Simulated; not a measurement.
# WS2: a relaxation, part 2 of 3

Aim: relax the cell and atoms of WS2.

DFT PBEsol+D3(BJ), scalar-relativistic, plane waves, PAW.

**3. A loose first relaxation**

The COD entry's cell or inner coordinates are ideal or old and differ from later refinements, so a difference from it is no clean test against experiment.

input.yaml reads:

```yaml
crystal:
  lattice:
    - [3.1799996605, 0.0, 0.0]
    - [-1.5899998303, 2.75396049, 0.0]
    - [0.0, 0.0, 12.5]
  atoms:
    - { symbol: W, position: [0.3333333333, 0.6666666667, 0.25] }
    - { symbol: W, position: [0.6666666667, 0.3333333333, 0.75] }
    - { symbol: S, position: [0.3333333333, 0.6666666667, 0.62] }
    - { symbol: S, position: [0.6666666667, 0.3333333333, 0.12] }
    - { symbol: S, position: [0.3333333333, 0.6666666667, 0.88] }
    - { symbol: S, position: [0.6666666667, 0.3333333333, 0.38] }
basis:
  ecutwfc: 420
kpoints:
  mp_grid: { grid: [6, 6, 2] }
hamiltonian:
  xc: pbesol
  dispersion: d3bj
scf:
  occupations: { method: gaussian, width: 0.1 }
output:
  forces: true
  stress: true
  eigenvalues: true
relax:
  adjacent_minimum: "off"
  f_tol: 0.05
  max_steps: 80
  cell: { stress_tol: 0.5 }
```

Started as:

```sh
dft run input.yaml --threads 1 --pin off --max-ram 2560MiB --backend cpu --events-out ev --progress --plain --runs-dir out
```

Log:

```text
Warning: RAYON_NUM_THREADS=1 ignored (pool sized by the plan → 1); use --threads N
Engine: dft, x86_64-unknown-linux-gnu
Pseudopotentials: kind: paw
Pseudopotential: W, paw, valence charge 14, recommended cutoff 420 eV (normal), W.paw
Pseudopotential: S, paw, valence charge 6, recommended cutoff 420 eV (normal), S.paw
Functional definition: PBEsol
  exchange = pbesol_x
  correlation = pbesol_c
Crystal: 6 atoms, lattice volume = 109.470 Å³
Basis set: ecut = 420 eV, 2129 PW (Γ), exchange–correlation on 48×48×180 points (8 copies of the dense FFT grid, shifted against one another)
Bands: 32, of which v1, the nominal top of the filled ones, is band 26 counted from 1 (25 counted from 0)
Symmetry: 24 space group operations
Space group: P63/mmc (ITA 194), of the structure as read, at distance tolerance 4.8e-5 Å
k-points: 14 of 72
Non-local potential: W, projectors of the file, l = 0: 3, l = 1: 2, l = 2: 2, l = 3: 1
Non-local potential: S, projectors of the file, l = 0: 2, l = 1: 2, l = 2: 2
PAW form: soft (Blöchl's): semilocal exchange-correlation on the pseudo side does not see the compensation charge
PAW frozen core: W, regenerated for the run's functional, and the local potential with it (the file was generated under x = pbe(κ = 0.804, μ = 0.2195149727645171), c = pbe(β = 0.06672455060314922))
PAW frozen core: S, regenerated for the run's functional, and the local potential with it (the file was generated under x = pbe(κ = 0.804, μ = 0.2195149727645171), c = pbe(β = 0.06672455060314922))
PAW one-centre angular grid: W, 590 points (default); XC on 64 Gauss nodes
PAW one-centre angular grid: S, 110 points (default); XC on 64 Gauss nodes
Initial density: superposition of atomic densities (neutral atoms: chi_scale 0, normalization atom), corrected by the library's trained network
Initial wavefunctions: pseudopotential atomic-orbital guess
Functional: x = pbesol(κ = 0.804, μ = 0.12345679012345678), c = pbesol(β = 0.046)
SCF iter   1: F=—  HF=-24060.201273 eV  |F-HF|=—  |Δ(HF+E_count)|=         —  Δρ=8.24e-3  dr2=1.28e-1  ethr=1.77e-3  ⟨swp⟩=5.6  Hψ=1938  notcnv=0
preconditioner: auto → Resta (q_TF=auto, 2.410 Å⁻¹)  ε∞=7.9  [insulator: Δε(μ)=0.946 eV  Ē_g=8.089 eV  σ=0.100 eV  W_gap=1.00  n_scr=26 (ndim 8)  ℏωp=21.3 eV  f_vac=0.015  D(μ)=0.00/eV (n_scr^D=0)  ε∞_Penn≈7.9]
SCF iter   2: F=—  HF=-24060.187708 eV  |F-HF|=—  |Δ(HF+E_count)|=   1.36e-2  Δρ=3.21e-3  dr2=7.42e-3  ethr=2.46e-4  ⟨swp⟩=2.0  Hψ=644  notcnv=0  defer=13
SCF iter   3: F=—  HF=-24060.188625 eV  |F-HF|=—  |Δ(HF+E_count)|=   9.17e-4  Δρ=1.85e-3  dr2=2.00e-3  ethr=1.43e-5  ⟨swp⟩=2.3  Hψ=594  notcnv=0  defer=13
SCF iter   4: F=—  HF=-24060.189421 eV  |F-HF|=—  |Δ(HF+E_count)|=   7.96e-4  Δρ=3.45e-4  dr2=1.19e-4  ethr=3.85e-6  ⟨swp⟩=2.1  Hψ=643  notcnv=0  defer=13
SCF iter   5: F=—  HF=-24060.189473 eV  |F-HF|=—  |Δ(HF+E_count)|=   5.21e-5  Δρ=5.24e-5  dr2=5.52e-6  ethr=2.29e-7  ⟨swp⟩=2.1  Hψ=638  notcnv=0  defer=13
SCF iter   6: F=—  HF=-24060.189472 eV  |F-HF|=—  |Δ(HF+E_count)|=   6.17e-7  Δρ=1.20e-5  dr2=3.34e-7  ethr=1.06e-8  ⟨swp⟩=2.0  Hψ=649  notcnv=0  defer=13
SCF iter   7: F=-24060.189473 eV  HF=-24060.189473 eV  |F-HF|=5.85e-9  |Δ(HF+E_count)|=   2.82e-7  Δρ=2.50e-6  dr2=7.89e-9  ethr=1.92e-10  ⟨swp⟩=9.3  Hψ=2063  notcnv=0
SCF 1 converged in 7 iterations: F = -24060.189473 eV  dr2 = 7.89e-9
relax step   1: F+E_penalty+E_count = -24060.18947259 eV  Δ(F+E_penalty+E_count) = +0.000e0 eV  max|allowed force component| = 1.285e0 eV/Å  Δτ_max = 0.0000 Å  P = -12.042 GPa  Ω = 109.470 Å³  (7 SCF iters, dr2 threshold 1.00e-7 eV, accepted)
Crystal: 6 atoms, lattice volume = 96.854 Å³
Basis set: ecut = 420 eV, 1863 PW (Γ), exchange–correlation on 48×48×180 points (8 copies of the dense FFT grid, shifted against one another)
Initial density: handed on by an earlier stage of this run
Initial wavefunctions: those handed on with the density
iter 1 solved again at ethr=8.28e-4 eV; its pass at ethr=3.10e-3 eV (dr2=4.31e-1 eV) is discarded
SCF iter   1: F=—  HF=-24060.548609 eV  |F-HF|=—  |Δ(HF+E_count)|=         —  Δρ=1.04e-2  dr2=4.28e-1  ethr=8.28e-4  ⟨swp⟩=1.0  Hψ=2498  notcnv=0
preconditioner: auto → Resta (q_TF=auto, 2.460 Å⁻¹)  ε∞=7.6  [insulator: Δε(μ)=0.742 eV  Ē_g=8.796 eV  σ=0.100 eV  W_gap=1.00  n_scr=26 (ndim 8)  ℏωp=22.6 eV  f_vac=0.000  D(μ)=0.00/eV (n_scr^D=0)  ε∞_Penn≈7.6]
SCF iter   2: F=—  HF=-24060.479881 eV  |F-HF|=—  |Δ(HF+E_count)|=   6.87e-2  Δρ=4.56e-3  dr2=3.82e-2  ethr=8.23e-4  ⟨swp⟩=2.4  Hψ=662  notcnv=0
SCF iter   3: F=—  HF=-24060.469903 eV  |F-HF|=—  |Δ(HF+E_count)|=   9.98e-3  Δρ=1.86e-3  dr2=9.68e-3  ethr=7.34e-5  ⟨swp⟩=2.2  Hψ=659  notcnv=0
SCF iter   4: F=—  HF=-24060.468033 eV  |F-HF|=—  |Δ(HF+E_count)|=   1.87e-3  Δρ=6.14e-4  dr2=4.47e-4  ethr=1.86e-5  ⟨swp⟩=2.0  Hψ=639  notcnv=0
SCF iter   5: F=—  HF=-24060.468153 eV  |F-HF|=—  |Δ(HF+E_count)|=   1.20e-4  Δρ=1.06e-4  dr2=1.34e-5  ethr=8.59e-7  ⟨swp⟩=2.0  Hψ=674  notcnv=0
SCF iter   6: F=-24060.468166 eV  HF=-24060.468165 eV  |F-HF|=6.28e-7  |Δ(HF+E_count)|=   1.27e-5  Δρ=2.36e-5  dr2=4.82e-7  ethr=1.15e-9  ⟨swp⟩=5.7  Hψ=2365  notcnv=0
SCF 2 converged in 6 iterations: F = -24060.468166 eV  dr2 = 4.82e-7
relax step   2: F+E_penalty+E_count = -24060.46816605 eV  Δ(F+E_penalty+E_count) = -2.787e-1 eV  max|allowed force component| = 6.184e-1 eV/Å  Δτ_max = 0.0186 Å  P = +6.858 GPa  Ω = 96.854 Å³  energy of the carried Pulay correction = +1.959e-3 eV  (6 SCF iters, dr2 threshold 6.00e-7 eV, accepted)
Crystal: 6 atoms, lattice volume = 98.909 Å³
Basis set: ecut = 420 eV, 1899 PW (Γ), exchange–correlation on 48×48×180 points (8 copies of the dense FFT grid, shifted against one another)
iter 1 solved again at ethr=1.32e-4 eV; its pass at ethr=3.10e-3 eV (dr2=6.88e-2 eV) is discarded
SCF iter   1: F=—  HF=-24060.559276 eV  |F-HF|=—  |Δ(HF+E_count)|=         —  Δρ=4.81e-3  dr2=7.35e-2  ethr=1.32e-4  ⟨swp⟩=1.7  Hψ=2460  notcnv=0
preconditioner: auto → Resta (q_TF=auto, 2.451 Å⁻¹)  ε∞=7.7  [insulator: Δε(μ)=0.619 eV  Ē_g=8.654 eV  σ=0.100 eV  W_gap=1.00  n_scr=26 (ndim 8)  ℏωp=22.4 eV  f_vac=0.001  D(μ)=0.00/eV (n_scr^D=0)  ε∞_Penn≈7.7]
SCF iter   2: F=—  HF=-24060.548100 eV  |F-HF|=—  |Δ(HF+E_count)|=   1.12e-2  Δρ=1.92e-3  dr2=4.44e-3  ethr=1.32e-4  ⟨swp⟩=2.0  Hψ=571  notcnv=0
SCF iter   3: F=—  HF=-24060.546975 eV  |F-HF|=—  |Δ(HF+E_count)|=   1.12e-3  Δρ=9.20e-4  dr2=1.37e-3  ethr=8.54e-6  ⟨swp⟩=2.6  Hψ=685  notcnv=0
SCF iter   4: F=—  HF=-24060.546674 eV  |F-HF|=—  |Δ(HF+E_count)|=   3.01e-4  Δρ=1.65e-4  dr2=2.08e-5  ethr=2.64e-6  ⟨swp⟩=2.0  Hψ=639  notcnv=0
SCF iter   5: F=—  HF=-24060.546676 eV  |F-HF|=—  |Δ(HF+E_count)|=   1.12e-6  Δρ=2.79e-5  dr2=8.15e-7  ethr=4.00e-8  ⟨swp⟩=2.0  Hψ=696  notcnv=0
SCF iter   6: F=-24060.546676 eV  HF=-24060.546676 eV  |F-HF|=4.83e-9  |Δ(HF+E_count)|=   2.52e-7  Δρ=3.03e-6  dr2=5.27e-9  ethr=1.15e-9  ⟨swp⟩=7.1  Hψ=1949  notcnv=0
SCF 3 converged in 6 iterations: F = -24060.546676 eV  dr2 = 5.27e-9
relax step   3: F+E_penalty+E_count = -24060.54667585 eV  Δ(F+E_penalty+E_count) = -7.851e-2 eV  max|allowed force component| = 5.067e-2 eV/Å  Δτ_max = 0.0320 Å  P = -0.433 GPa  Ω = 98.909 Å³  energy of the carried Pulay correction = +1.624e-3 eV  (6 SCF iters, dr2 threshold 6.00e-7 eV, accepted)
Crystal: 6 atoms, lattice volume = 99.337 Å³
Basis set: ecut = 420 eV, 1923 PW (Γ), exchange–correlation on 48×48×180 points (8 copies of the dense FFT grid, shifted against one another)
iter 1 solved again at ethr=3.19e-6 eV; its pass at ethr=3.10e-3 eV (dr2=1.66e-3 eV) is discarded
SCF iter   1: F=—  HF=-24060.554020 eV  |F-HF|=—  |Δ(HF+E_count)|=         —  Δρ=1.33e-3  dr2=1.92e-3  ethr=3.19e-6  ⟨swp⟩=2.4  Hψ=2672  notcnv=0
preconditioner: auto → Resta (q_TF=auto, 2.449 Å⁻¹)  ε∞=7.7  [insulator: Δε(μ)=0.679 eV  Ē_g=8.618 eV  σ=0.100 eV  W_gap=1.00  n_scr=26 (ndim 8)  ℏωp=22.4 eV  f_vac=0.003  D(μ)=0.00/eV (n_scr^D=0)  ε∞_Penn≈7.7]
SCF iter   2: F=—  HF=-24060.553700 eV  |F-HF|=—  |Δ(HF+E_count)|=   3.21e-4  Δρ=6.88e-4  dr2=3.28e-4  ethr=3.19e-6  ⟨swp⟩=2.1  Hψ=559  notcnv=0
SCF iter   3: F=—  HF=-24060.553637 eV  |F-HF|=—  |Δ(HF+E_count)|=   6.23e-5  Δρ=2.38e-4  dr2=6.72e-5  ethr=6.30e-7  ⟨swp⟩=2.7  Hψ=680  notcnv=0
SCF iter   4: F=—  HF=-24060.553632 eV  |F-HF|=—  |Δ(HF+E_count)|=   5.47e-6  Δρ=5.28e-5  dr2=2.98e-6  ethr=1.29e-7  ⟨swp⟩=2.3  Hψ=631  notcnv=0
SCF iter   5: F=-24060.553634 eV  HF=-24060.553634 eV  |F-HF|=6.07e-8  |Δ(HF+E_count)|=   1.88e-6  Δρ=9.29e-6  dr2=1.54e-7  ethr=1.15e-9  ⟨swp⟩=6.6  Hψ=1959  notcnv=0
SCF 4 converged in 5 iterations: F = -24060.553634 eV  dr2 = 1.54e-7
relax step   4: F+E_penalty+E_count = -24060.55363382 eV  Δ(F+E_penalty+E_count) = -6.958e-3 eV  max|allowed force component| = 2.813e-2 eV/Å  Δτ_max = 0.0107 Å  P = -0.380 GPa  Ω = 99.337 Å³  energy of the carried Pulay correction = +1.555e-3 eV  (5 SCF iters, dr2 threshold 6.00e-7 eV, accepted)
Crystal: 6 atoms, lattice volume = 98.801 Å³
iter 1 solved again at ethr=7.30e-7 eV; its pass at ethr=3.10e-3 eV (dr2=3.79e-4 eV) is discarded
SCF iter   1: F=—  HF=-24060.554349 eV  |F-HF|=—  |Δ(HF+E_count)|=         —  Δρ=5.02e-4  dr2=3.89e-4  ethr=7.30e-7  ⟨swp⟩=3.1  Hψ=2351  notcnv=0
preconditioner: auto → Resta (q_TF=auto, 2.451 Å⁻¹)  ε∞=7.7  [insulator: Δε(μ)=0.655 eV  Ē_g=8.639 eV  σ=0.100 eV  W_gap=1.00  n_scr=26 (ndim 8)  ℏωp=22.4 eV  f_vac=0.002  D(μ)=0.00/eV (n_scr^D=0)  ε∞_Penn≈7.7]
SCF iter   2: F=—  HF=-24060.554268 eV  |F-HF|=—  |Δ(HF+E_count)|=   8.05e-5  Δρ=2.78e-4  dr2=8.20e-5  ethr=7.30e-7  ⟨swp⟩=2.2  Hψ=582  notcnv=0
SCF iter   3: F=—  HF=-24060.554250 eV  |F-HF|=—  |Δ(HF+E_count)|=   1.86e-5  Δρ=7.96e-5  dr2=1.80e-5  ethr=1.58e-7  ⟨swp⟩=2.0  Hψ=636  notcnv=0
SCF iter   4: F=—  HF=-24060.554248 eV  |F-HF|=—  |Δ(HF+E_count)|=   1.87e-6  Δρ=3.14e-5  dr2=1.31e-6  ethr=3.46e-8  ⟨swp⟩=2.0  Hψ=589  notcnv=0
SCF iter   5: F=-24060.554248 eV  HF=-24060.554248 eV  |F-HF|=1.88e-8  |Δ(HF+E_count)|=   4.24e-7  Δρ=7.34e-6  dr2=5.74e-8  ethr=1.15e-9  ⟨swp⟩=5.9  Hψ=1845  notcnv=0
SCF 5 converged in 5 iterations: F = -24060.554248 eV  dr2 = 5.74e-8
relax step   5: F+E_penalty+E_count = -24060.55424836 eV  Δ(F+E_penalty+E_count) = -6.145e-4 eV  max|allowed force component| = 3.108e-3 eV/Å  Δτ_max = 0.0056 Å  P = +0.073 GPa  Ω = 98.801 Å³  energy of the carried Pulay correction = +1.641e-3 eV  (5 SCF iters, dr2 threshold 6.00e-7 eV, accepted)
Basis set: ecut = 420 eV, 1899 PW (Γ), exchange–correlation on 48×48×160 points (8 copies of the dense FFT grid, shifted against one another)
Initial wavefunctions: pseudopotential atomic-orbital guess (no wavefunctions were taken with the density)
iter 1 solved again at ethr=2.11e-7 eV; its pass at ethr=3.10e-3 eV (dr2=1.10e-4 eV) is discarded
SCF iter   1: F=—  HF=-24060.552836 eV  |F-HF|=—  |Δ(HF+E_count)|=         —  Δρ=1.49e-4  dr2=2.99e-6  ethr=2.11e-7  ⟨swp⟩=3.2  Hψ=3262  notcnv=0
preconditioner: auto → Resta (q_TF=auto, 2.451 Å⁻¹)  ε∞=7.7  [insulator: Δε(μ)=0.656 eV  Ē_g=8.640 eV  σ=0.100 eV  W_gap=1.00  n_scr=26 (ndim 8)  ℏωp=22.4 eV  f_vac=0.002  D(μ)=0.00/eV (n_scr^D=0)  ε∞_Penn≈7.7]
SCF iter   2: F=—  HF=-24060.552769 eV  |F-HF|=—  |Δ(HF+E_count)|=   6.71e-5  Δρ=7.78e-5  dr2=7.93e-7  ethr=5.75e-9  ⟨swp⟩=2.4  Hψ=762  notcnv=0
SCF iter   3: F=—  HF=-24060.552770 eV  |F-HF|=—  |Δ(HF+E_count)|=   3.24e-7  Δρ=3.59e-6  dr2=1.48e-8  ethr=1.52e-9  ⟨swp⟩=2.7  Hψ=739  notcnv=0
SCF iter   4: F=-24060.552770 eV  HF=-24060.552770 eV  |F-HF|=2.29e-10  |Δ(HF+E_count)|=  9.71e-10  Δρ=1.34e-6  dr2=1.54e-9  ethr=1.15e-11  ⟨swp⟩=5.9  Hψ=1753  notcnv=0
SCF 6 converged in 4 iterations: F = -24060.552770 eV  dr2 = 1.54e-9
relax step   6: F+E_penalty+E_count = -24060.55276965 eV  Δ(F+E_penalty+E_count) = +1.479e-3 eV  max|allowed force component| = 2.831e-3 eV/Å  Δτ_max = 0.0000 Å  P = +0.070 GPa  Ω = 98.801 Å³  stress off target by 9.58e-2 GPa  SCF on the basis re-selected at this cell (its energy is not comparable with the rows above)  (4 SCF iters)
basis re-selected at this cell: Δ(F+E_penalty+E_count) = +1.479e-3 eV, ΔP = -0.002 GPa vs the last step (what re-selecting the basis moved, of the pressure what is left beyond the Pulay correction that the steps carried, after the strain that the cell walked since its last selection, with what the two solves' SCF thresholds leave and, on support functions, any second-order correction that the steps lacked; it is no measure of the basis error at this ecutwfc). The dense FFT grid was sized anew with the basis: this SCF ran on 24×24×80 points, the steps before it on 24×24×90, so part of this shift can come from that change (see relax.cell in the input reference). This SCF's stress stands 9.58e-2 GPa from its target on what of the cell is left free (relax.cell.stress_tol is 5.00e-1 GPa) and its largest allowed force component is 2.83e-3 eV/Å (relax.f_tol is 5.00e-2 eV/Å): within both
SCF converged after 4 iterations
Free energy (F): -24060.552770 eV
Harris-Foulkes:  -24060.552770 eV  (|F-HF|=2.29e-10)
Internal energy: -24060.552770 eV  (E = F + TS)
E sigma→0 (E₀):  -24060.552770 eV
Entropy (-TS):   -0.000000 eV (-0.000 meV/atom)
Fermi energy:    13.382111 eV
--- Per-component energies (eV) ---
  E_band       = -313.290646
  E_kinetic    = 1338.698785
  E_local      = -3117.278054  (includes V_loc(G=0)·N_el)
  E_nonlocal   = 120.996324
  E_hartree    = 1226.199034
  E_xc         = -919.687001
  E_vxc        = -833.015077  (∫ρ·V_xc dr)
  E_paw        = -19209.295213  (= ΣΔE_a)
  E_vpaw       = -275.091477  (= ΣTr[D̂ρ^β])
  E_aug_tail   = -0.000133  (compensation charges beyond the density's cutoff)
  E_ewald      = -3498.376835
  E_disp       = -2.501059  (pairwise vdW)
  E_core_change = 0.691382  (= ΣΔE_core)
  E_smearing   = -0.000000  (= −TS)
  E_closure    = 0.000000  (closes the sum)
  Σ components = -24060.552770   (vs F -24060.552770, Δ=0.00e0)
--- Forces (eV/Å), atoms counted from 1 ---
  atom   1  W     -0.00000000    -0.00000000     0.00000000
  atom   2  W      0.00000000     0.00000000    -0.00000000
  atom   3  S      0.00000000    -0.00000000     0.00283111
  atom   4  S      0.00000000     0.00000000     0.00283111
  atom   5  S      0.00000000    -0.00000000    -0.00283111
  atom   6  S      0.00000000     0.00000000    -0.00283111
  max |Σ_I F_I| component: 4.63e-18 eV/Å
--- Stress (GPa, compression-positive) ---
        0.095840       0.000000      -0.000000
        0.000000       0.095840       0.000000
       -0.000000       0.000000       0.018804
  P = ⅓ Tr σ = 0.0702 GPa (0.702 kbar)
--- Band table (eV; the first three rows and the last of 14) ---
  k-point 0: bands = ["-61.5283", "-61.5283", "-25.8745", "-25.8744", "-25.6374", "-25.6374", "-25.6374", "-25.6374", "-3.0223", "-2.6048", "-1.5115", "-0.7376", "4.7928", "6.3518", "8.6287", "9.4145", "9.4145", "9.4401", "9.4401", "10.6843", "10.6843", "10.7867", "10.7867", "11.4620", "11.8089", "13.0673", "15.2702", "15.2702", "15.2905", "15.2905", "15.3058", "15.3058"]
  k-point 1: bands = ["-61.5283", "-61.5283", "-25.8744", "-25.8744", "-25.6374", "-25.6374", "-25.6374", "-25.6374", "-2.8533", "-2.8533", "-1.0962", "-1.0962", "5.4389", "5.4389", "9.4269", "9.4269", "9.4269", "9.4269", "9.8725", "9.8725", "10.7352", "10.7352", "10.7352", "10.7352", "12.7570", "12.7570", "15.2622", "15.2622", "15.2622", "15.2622", "15.4772", "15.4772"]
  k-point 2: bands = ["-61.5225", "-61.5225", "-25.8544", "-25.8543", "-25.7463", "-25.7463", "-25.6626", "-25.6626", "-2.5359", "-2.1200", "-1.2831", "-0.5967", "5.3526", "6.8867", "8.0741", "8.3202", "8.4311", "9.4211", "9.8561", "9.9269", "10.0149", "10.1426", "10.5841", "11.5028", "11.6462", "12.0101", "14.5187", "14.8749", "15.1285", "15.2843", "15.3023", "15.5256"]
  k-point 13: bands = ["-61.5021", "-61.5021", "-25.9544", "-25.9544", "-25.9130", "-25.9130", "-25.7837", "-25.7837", "-0.0588", "-0.0588", "-0.0545", "-0.0545", "6.1516", "6.1516", "6.5789", "6.5789", "7.5450", "7.5450", "7.8556", "7.8556", "9.2081", "9.2081", "9.7040", "9.7040", "12.2009", "12.2009", "14.3358", "14.3358", "15.3304", "15.3304", "16.4107", "16.4107"]
--- Relaxed structure (5 steps of the walk, 5 accepted, 1 SCFs on fresh bases) ---
  F+E_penalty+E_count = -24060.55276965 eV   max|allowed force component| = 2.831e-3 eV/Å   (the final SCF, on the basis selected at the relaxed cell)
  cell:  # Å, volume = 98.8014 Å³
    - [3.1136819468247547, 2.8265481738534124e-11, 1.1949215821168103e-33]
    - [-1.556840973436856, 2.6965276652410926, -1.4844600301976587e-33]
    - [1.0065041355300294e-33, -4.3615179206301245e-33, 11.767498965567]
  atoms:
    - { symbol: W, position: [0.3333333333333333, 0.6666666666666667, 0.25] }
    - { symbol: W, position: [0.6666666666666666, 0.33333333333333337, 0.75] }
    - { symbol: S, position: [0.3333333333333333, 0.6666666666666667, 0.6163541149058067] }
    - { symbol: S, position: [0.6666666666666666, 0.33333333333333337, 0.1163541149058068] }
    - { symbol: S, position: [0.3333333333333333, 0.6666666666666667, 0.8836458850941931] }
    - { symbol: S, position: [0.6666666666666666, 0.33333333333333337, 0.3836458850941933] }
```

Wall time 17 s (1 thread of Intel Xeon Platinum 8259CL at 2.50GHz (Skylake/Cascade Lake), shared host); peak memory 0.45 GiB.

Step by step:

```csv
step,energy from step 1 (eV/cell),largest force component (eV/Å),pressure (GPa),volume (Å³)
1,0.0000,1.2846,-12.04,109.47
2,-0.2787,0.6184,6.86,96.85
3,-0.3572,0.0507,-0.43,98.91
4,-0.3642,0.0281,-0.38,99.34
5,-0.3648,0.0031,0.07,98.80
6,-0.3633,0.0028,0.07,98.80
```

Step 1 is the start. Step 6 repeats the geometry before it on a plane-wave basis chosen anew for that cell, so its energy need not be comparable with the rows above.

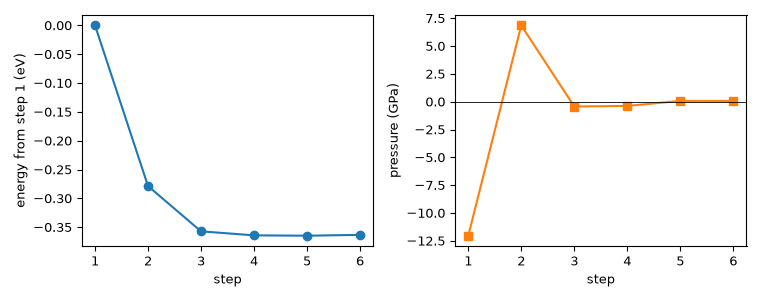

Energy and pressure along the relaxation.

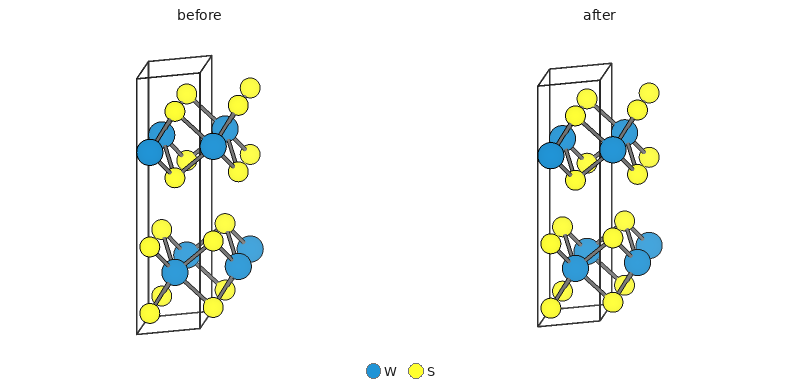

The structure before (left) and after (right) the relaxation, drawn at the same scale.

|  | before | after | change |
| --- | --- | --- | --- |
| a (Å) | 3.180 | 3.114 | -2.1 % |
| b (Å) | 3.180 | 3.114 | -2.1 % |
| c (Å) | 12.500 | 11.767 | -5.9 % |
| volume (Å³/atom) | 18.24 | 16.47 | -9.7 % |
| shortest distance (Å) | 2.452 | 2.389 | -2.6 % |
| space group (0.01 Å) | P6_3/mmc | P6_3/mmc | same |

The run keeps the 24 symmetry operations of the start, so it could not have lowered the symmetry.

(Part 2 of 3 ends here.)
